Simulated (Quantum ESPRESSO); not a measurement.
## Collinear magnetic orders of Mn2N with Quantum ESPRESSO

Wanted: the moments of Mn2N and the energy of each order that was tried.

Calculated with Quantum ESPRESSO 7.5; LDA with U = 4 eV on Mn d (ortho-atomic projectors); plane waves with GBRV 1.5 LDA potentials, no spin-orbit coupling.

## (1) The starting structure

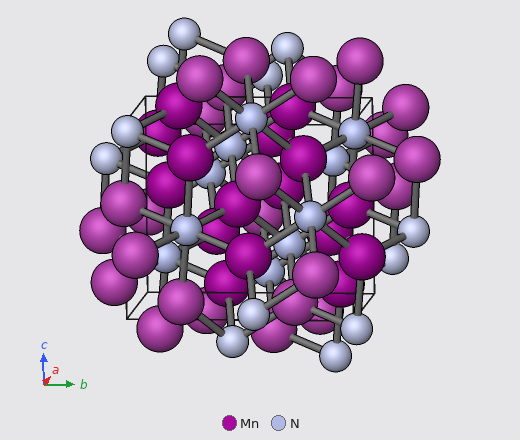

The starting structure, seen slightly off an axis (manganese purple, nitrogen light blue). 2×1×1 cells are drawn. Some periodic images of atoms are drawn too.

The cell comes from Materials Project 2023-11-01, a database of computed structures, and need not be the stable phase.

## (2) Start 1: ferro ++++++++

The signs are those of the starting moments on the seeded atoms, the atoms that are given a moment.

The input, pw.in:

```
&CONTROL
  calculation = 'scf'
  prefix = 'pwscf'
  outdir = './tmp'
  pseudo_dir = './pseudo'
  disk_io = 'nowf'
/
&SYSTEM
  ibrav = 0
  celldm(1) = 8
  nat = 12
  ntyp = 2
  ecutwfc = 40
  ecutrho = 280
  nbnd = 105
  occupations = 'smearing'
  smearing = 'fd'
  degauss = 0.00367493
  nspin = 2
  starting_magnetization(1) = 0.3
  starting_magnetization(2) = 0
/
&ELECTRONS
  conv_thr = 2.4d-08
  electron_maxstep = 150
  mixing_beta = 0.3
/
ATOMIC_SPECIES
Mn     54.9380 mn_lda_v1.5.uspp.F.UPF
N      14.0070 n_lda_v1.2.uspp.F.UPF
CELL_PARAMETERS alat
   1.0371544611463    0.0000000000000    0.0000000000000
   0.0000000000000    1.3282226101311    0.0000000000000
   0.0000000000000    0.0000000000000    1.1509540518066
ATOMIC_POSITIONS crystal
Mn      0.7454643500    0.3765306000    0.0823664100
Mn      0.2454643500    0.1234694000    0.9176335900
Mn      0.7545356500    0.1234694000    0.5823664100
Mn      0.2545356500    0.3765306000    0.4176335900
Mn      0.7454643500    0.6234694000    0.5823664100
Mn      0.2454643500    0.8765306000    0.4176335900
Mn      0.7545356500    0.8765306000    0.0823664100
Mn      0.2545356500    0.6234694000    0.9176335900
N       0.0000000000    0.3721698000    0.7500000000
N       0.5000000000    0.1278302000    0.2500000000
N       0.0000000000    0.6278302000    0.2500000000
N       0.5000000000    0.8721698000    0.7500000000
K_POINTS automatic
4 4 4 0 0 0
HUBBARD {ortho-atomic}
U Mn-3d 4.0000
```

Command:

```sh
$ OMP_NUM_THREADS=1 mpirun -n 4 pw.x -nk 4 -in pw.in > pw.out
```

What it wrote:

```text
Program PWSCF v.7.5 starts

     Message from routine setup:
     using ibrav=0 with symmetry is DISCOURAGED, use correct ibrav instead

     K-points division:     npool     =       4
     Subspace diagonalization in iterative solution of the eigenvalue problem:

     G-vector sticks info
     --------------------
     sticks:   dense  smooth     PW     G-vecs:    dense   smooth      PW
     Sum        1965    1127    333                64209    27743    4529

     Using Slab Decomposition

     bravais-lattice index     =            0
     lattice parameter (alat)  =       8.0000  a.u.
     unit-cell volume          =     811.7873 (a.u.)^3
     number of atoms/cell      =           12
     number of atomic types    =            2
     number of electrons       =       140.00
     number of Kohn-Sham states=          105
     kinetic-energy cutoff     =      40.0000  Ry
     charge density cutoff     =     280.0000  Ry
     scf convergence threshold =      2.4E-08
     mixing beta               =       0.3000
     number of iterations used =            8  plain     mixing
     Exchange-correlation= SLA  PZ   NOGX NOGC
                           (   1   1   0   0   0   0   0)
     Hubbard projectors: ortho-atomic
     Hubbard parameters of DFT+U (Dudarev formulation) in eV:
     U(Mn-3d) =  4.0000

     Internal variables: lda_plus_u =T, lda_plus_u_kind = 0

     Internal variables: orbital_resolved =F, hub_pot_fix =F, apply_U = F

     celldm(1)=   8.000000  celldm(2)=   0.000000  celldm(3)=   0.000000
     celldm(4)=   0.000000  celldm(5)=   0.000000  celldm(6)=   0.000000

     crystal axes: (cart. coord. in units of alat)
               a(1) = (   1.037154   0.000000   0.000000 )
               a(2) = (   0.000000   1.328223   0.000000 )
               a(3) = (   0.000000   0.000000   1.150954 )

     reciprocal axes: (cart. coord. in units 2 pi/alat)
               b(1) = (  0.964177  0.000000  0.000000 )
               b(2) = (  0.000000  0.752886  0.000000 )
               b(3) = (  0.000000  0.000000  0.868844 )

     PseudoPot. # 1 for Mn read from file:
     mn_lda_v1.5.uspp.F.UPF
     Pseudo is Ultrasoft + core correction, Zval = 15.0
     Generated by new atomic code, or converted to UPF format
     Using radial grid of  859 points,  6 beta functions with:
                l(1) =   0
                l(2) =   0
                l(3) =   1
                l(4) =   1
                l(5) =   2
                l(6) =   2
     Q(r) pseudized with  8 coefficients,  rinner =    0.950   0.950   0.950
                                                       0.950   0.950

     PseudoPot. # 2 for N  read from file:
     n_lda_v1.2.uspp.F.UPF
     Pseudo is Ultrasoft + core correction, Zval =  5.0
     Generated by new atomic code, or converted to UPF format
     Using radial grid of  729 points,  4 beta functions with:
                l(1) =   0
                l(2) =   0
                l(3) =   1
                l(4) =   1
     Q(r) pseudized with  8 coefficients,  rinner =    0.900   0.900   0.900

     atomic species   valence    mass     pseudopotential
     Mn               15.00    54.93800     Mn( 1.00)
     N                 5.00    14.00700     N ( 1.00)

     Starting magnetic structure
     atomic species   magnetization
     Mn              0.300
     N               0.000

      8 Sym. Ops., with inversion, found ( 6 have fractional translation)

   Cartesian axes

     site n.     atom                  positions (alat units)
         1        Mn     tau(   1) = (   0.7731617   0.5001165   0.0948000  )
         2        Mn     tau(   2) = (   0.2545844   0.1639948   1.0561541  )
         3        Mn     tau(   3) = (   0.7825700   0.1639948   0.6702770  )
         4        Mn     tau(   4) = (   0.2639928   0.5001165   0.4806771  )
         5        Mn     tau(   5) = (   0.7731617   0.8281062   0.6702770  )
         6        Mn     tau(   6) = (   0.2545844   1.1642278   0.4806771  )
         7        Mn     tau(   7) = (   0.7825700   1.1642278   0.0948000  )
         8        Mn     tau(   8) = (   0.2639928   0.8281062   1.0561541  )
         9        N      tau(   9) = (   0.0000000   0.4943243   0.8632155  )
        10        N      tau(  10) = (   0.5185772   0.1697870   0.2877385  )
        11        N      tau(  11) = (   0.0000000   0.8338983   0.2877385  )
        12        N      tau(  12) = (   0.5185772   1.1584356   0.8632155  )

     number of k points=    27  Fermi-Dirac smearing, width (Ry)=  0.0037
                       cart. coord. in units 2pi/alat
        k(    1) = (   0.0000000   0.0000000   0.0000000), wk =   0.0156250
        k(    2) = (   0.0000000   0.0000000   0.2172111), wk =   0.0312500
        k(    3) = (   0.0000000   0.0000000  -0.4344222), wk =   0.0156250
        k(    4) = (   0.0000000   0.1882215   0.0000000), wk =   0.0312500
        k(    5) = (   0.0000000   0.1882215   0.2172111), wk =   0.0625000
        [... 22 further k-points ...]

     Dense  grid:    64209 G-vectors     FFT dimensions: (  48,  60,  50)

     Smooth grid:    27743 G-vectors     FFT dimensions: (  36,  48,  40)

     Check: negative core charge=   -0.000067
     Generating pointlists ...
     new r_m :   0.1896 (alat units)  1.5164 (a.u.) for type    1
     new r_m :   0.1896 (alat units)  1.5164 (a.u.) for type    2

     Initial potential from superposition of free atoms

     starting charge     135.9994, renormalised to     140.0000

     STARTING HUBBARD OCCUPATIONS:

     =================== HUBBARD OCCUPATIONS ===================
     ------------------------ ATOM    1 ------------------------
     Tr[ns(  1)] (up, down, total) =   5.00000  0.00000  5.00000
     Atomic magnetic moment for atom   1 =   5.00000
     [... lines left out ...]
     ------------------------ ATOM    2 ------------------------
     Tr[ns(  2)] (up, down, total) =   5.00000  0.00000  5.00000
     Atomic magnetic moment for atom   2 =   5.00000
     [... lines left out ...]
     ------------------------ ATOM    3 ------------------------
     Tr[ns(  3)] (up, down, total) =   5.00000  0.00000  5.00000
     Atomic magnetic moment for atom   3 =   5.00000
     [... lines left out ...]
     ------------------------ ATOM    4 ------------------------
     Tr[ns(  4)] (up, down, total) =   5.00000  0.00000  5.00000
     Atomic magnetic moment for atom   4 =   5.00000
     [... lines left out ...]
     ------------------------ ATOM    5 ------------------------
     Tr[ns(  5)] (up, down, total) =   5.00000  0.00000  5.00000
[...]
[... lines left out ...]
     Number of occupied Hubbard levels =   40.0000

     Atomic wfc used for Hubbard projectors are orthogonalized

     Starting wfcs are  120 randomized atomic wfcs

     Self-consistent Calculation

     iteration #  1     ecut=    40.00 Ry     beta= 0.30
     Davidson diagonalization with overlap
     ethr =  1.00E-02,  avg # of iterations =  2.7

     =================== HUBBARD OCCUPATIONS ===================
     ------------------------ ATOM    1 ------------------------
     Tr[ns(  1)] (up, down, total) =   4.35821  0.50682  4.86503
     Atomic magnetic moment for atom   1 =   3.85139
     [... lines left out ...]
     ------------------------ ATOM    2 ------------------------
     Tr[ns(  2)] (up, down, total) =   4.35821  0.50682  4.86503
     Atomic magnetic moment for atom   2 =   3.85139
     [... lines left out ...]
     ------------------------ ATOM    3 ------------------------
     Tr[ns(  3)] (up, down, total) =   4.35821  0.50682  4.86503
     Atomic magnetic moment for atom   3 =   3.85139
     [... lines left out ...]
     ------------------------ ATOM    4 ------------------------
     Tr[ns(  4)] (up, down, total) =   4.35821  0.50682  4.86503
     Atomic magnetic moment for atom   4 =   3.85139
     [... lines left out ...]
     ------------------------ ATOM    5 ------------------------
     Tr[ns(  5)] (up, down, total) =   4.35821  0.50682  4.86503
     Atomic magnetic moment for atom   5 =   3.85139
     [... lines left out ...]
     ------------------------ ATOM    6 ------------------------
     Tr[ns(  6)] (up, down, total) =   4.35821  0.50682  4.86503
     Atomic magnetic moment for atom   6 =   3.85139
     [... lines left out ...]
     ------------------------ ATOM    7 ------------------------
     Tr[ns(  7)] (up, down, total) =   4.35821  0.50682  4.86503
     Atomic magnetic moment for atom   7 =   3.85139
     [... lines left out ...]
     ------------------------ ATOM    8 ------------------------
     Tr[ns(  8)] (up, down, total) =   4.35821  0.50682  4.86503
     Atomic magnetic moment for atom   8 =   3.85139
     [... lines left out ...]
     Number of occupied Hubbard levels =   38.9202

     total energy              =   -1766.86303256 Ry
     estimated scf accuracy    <       8.00985823 Ry

     total magnetization       =    30.09 Bohr mag/cell
     absolute magnetization    =    30.53 Bohr mag/cell

     iteration #  2     ecut=    40.00 Ry     beta= 0.30
     Davidson diagonalization with overlap
     ethr =  5.72E-03,  avg # of iterations =  1.8

     total energy              =   -1768.42222721 Ry
     estimated scf accuracy    <       0.50582976 Ry

     total magnetization       =    28.49 Bohr mag/cell
     absolute magnetization    =    29.76 Bohr mag/cell

     iteration #  3     ecut=    40.00 Ry     beta= 0.30
     Davidson diagonalization with overlap
     ethr =  3.61E-04,  avg # of iterations =  3.3

     total energy              =   -1768.52204537 Ry
     estimated scf accuracy    <       0.10479599 Ry

     total magnetization       =    29.04 Bohr mag/cell
     absolute magnetization    =    30.08 Bohr mag/cell

     [... further iterations left out ...]

     iteration # 11     ecut=    40.00 Ry     beta= 0.30
     Davidson diagonalization with overlap
     ethr =  6.23E-09,  avg # of iterations =  2.0

     total energy              =   -1768.56096344 Ry
     estimated scf accuracy    <       0.00000257 Ry

     total magnetization       =    26.77 Bohr mag/cell
     absolute magnetization    =    28.44 Bohr mag/cell

     iteration # 12     ecut=    40.00 Ry     beta= 0.30
     Davidson diagonalization with overlap
     ethr =  1.84E-09,  avg # of iterations =  1.5

     total energy              =   -1768.56096496 Ry
     estimated scf accuracy    <       0.00000019 Ry

     total magnetization       =    26.77 Bohr mag/cell
     absolute magnetization    =    28.44 Bohr mag/cell

     iteration # 13     ecut=    40.00 Ry     beta= 0.30
     Davidson diagonalization with overlap
     ethr =  1.37E-10,  avg # of iterations =  2.0

     total energy              =   -1768.56096514 Ry
     estimated scf accuracy    <       0.00000008 Ry

     total magnetization       =    26.76 Bohr mag/cell
     absolute magnetization    =    28.44 Bohr mag/cell

     iteration # 14     ecut=    40.00 Ry     beta= 0.30
     Davidson diagonalization with overlap
     ethr =  5.36E-11,  avg # of iterations =  1.5

     Magnetic moment per site  (integrated on atomic sphere of radius R)
     atom   1 (R=0.190)  charge= 12.0328  magn=  3.0224
     atom   2 (R=0.190)  charge= 12.0328  magn=  3.0224
     atom   3 (R=0.190)  charge= 12.0328  magn=  3.0224
     atom   4 (R=0.190)  charge= 12.0328  magn=  3.0224
     atom   5 (R=0.190)  charge= 12.0328  magn=  3.0224
     atom   6 (R=0.190)  charge= 12.0328  magn=  3.0224
     atom   7 (R=0.190)  charge= 12.0328  magn=  3.0224
     atom   8 (R=0.190)  charge= 12.0328  magn=  3.0224
     atom   9 (R=0.190)  charge=  4.2802  magn= -0.1639
     atom  10 (R=0.190)  charge=  4.2802  magn= -0.1639
     atom  11 (R=0.190)  charge=  4.2802  magn= -0.1639
     atom  12 (R=0.190)  charge=  4.2802  magn= -0.1639

     End of self-consistent calculation

     =================== HUBBARD OCCUPATIONS ===================
     ------------------------ ATOM    1 ------------------------
     Tr[ns(  1)] (up, down, total) =   4.53591  0.99428  5.53019
     Atomic magnetic moment for atom   1 =   3.54164
     [... lines left out ...]
     ------------------------ ATOM    2 ------------------------
     Tr[ns(  2)] (up, down, total) =   4.53591  0.99428  5.53019
     Atomic magnetic moment for atom   2 =   3.54164
     [... lines left out ...]
     ------------------------ ATOM    3 ------------------------
     Tr[ns(  3)] (up, down, total) =   4.53591  0.99428  5.53019
     Atomic magnetic moment for atom   3 =   3.54164
     [... lines left out ...]
     ------------------------ ATOM    4 ------------------------
     Tr[ns(  4)] (up, down, total) =   4.53591  0.99428  5.53019
     Atomic magnetic moment for atom   4 =   3.54164
     [... lines left out ...]
     ------------------------ ATOM    5 ------------------------
     Tr[ns(  5)] (up, down, total) =   4.53591  0.99428  5.53019
     Atomic magnetic moment for atom   5 =   3.54164
     [... lines left out ...]
     ------------------------ ATOM    6 ------------------------
     Tr[ns(  6)] (up, down, total) =   4.53591  0.99428  5.53019
     Atomic magnetic moment for atom   6 =   3.54164
     [... lines left out ...]
     ------------------------ ATOM    7 ------------------------
     Tr[ns(  7)] (up, down, total) =   4.53591  0.99428  5.53019
     Atomic magnetic moment for atom   7 =   3.54164
     [... lines left out ...]
     ------------------------ ATOM    8 ------------------------
     Tr[ns(  8)] (up, down, total) =   4.53591  0.99428  5.53019
     Atomic magnetic moment for atom   8 =   3.54164
     [... lines left out ...]
     Number of occupied Hubbard levels =   44.2415

     [... lines left out ...]
     the Fermi energy is    17.2263 ev

!    total energy              =   -1768.56096519 Ry
     estimated scf accuracy    <       0.00000001 Ry
     smearing contrib. (-TS)   =      -0.00451502 Ry
     internal energy E=F+TS    =   -1768.55645016 Ry

     The total energy is F=E-TS. E is the sum of the following terms:
     one-electron contribution =    -733.02097282 Ry
     hartree contribution      =     448.49278106 Ry
     xc contribution           =    -233.14364148 Ry
     ewald contribution        =   -1252.26495761 Ry
     Hubbard energy            =       1.38034068 Ry

     total magnetization       =    26.76 Bohr mag/cell
     absolute magnetization    =    28.44 Bohr mag/cell

     convergence has been achieved in  14 iterations

=------------------------------------------------------------------------------=
   JOB DONE.
=------------------------------------------------------------------------------=
```

Elapsed: 2 min, on 4 MPI ranks of Intel Xeon Platinum 8488C (Sapphire Rapids), shared host; peak memory 0.97 GiB.

Spin moment in the atom's sphere by atom:

```
atom  spin moment in the atom's sphere (μB)
 Mn1                                   3.02
 Mn2                                   3.02
 Mn3                                   3.02
 Mn4                                   3.02
 Mn5                                   3.02
 Mn6                                   3.02
 Mn7                                   3.02
 Mn8                                   3.02
  N9                                  -0.16
 N10                                  -0.16
 N11                                  -0.16
 N12                                  -0.16
```

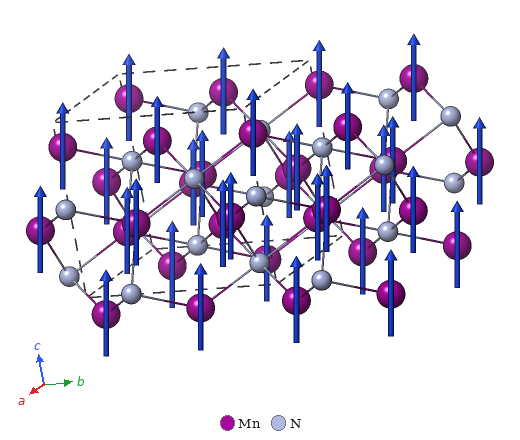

Spin moment in the atom's sphere as arrows, the longest 3.02 μB. Up and down stand for the sign. Arrows give size and sign along the axis of quantisation, drawn up and down the page. 2×2×1 cells are drawn. Some periodic images of atoms are drawn too.

This step gave:

| Quantity | Value |
| --- | --- |
| smearing term TS | 0.06143 eV |
| magnetization | 26.77 μB |
| absolute magnetization | 28.44 μB |
| final state | ferromagnetic |

(Continued in part 2 of 2.)

[Logs and program files are shortened in this print: banners, set-up blocks, solver, clock and traceback lines can be left out without a mark of their own.]

[Logs are printed without paths, hosts, clocks, repeated set-up lines and the standing remarks that a program may print on its own settings, such as how far it seeks lower states.]

[Hosts, paths, dates, database ids (printed as entryN), source tags and the programs' standing remarks are cut or masked in the printed files.]

[Where a cell is said to come from a database of computed structures, the database is the Materials Project.]
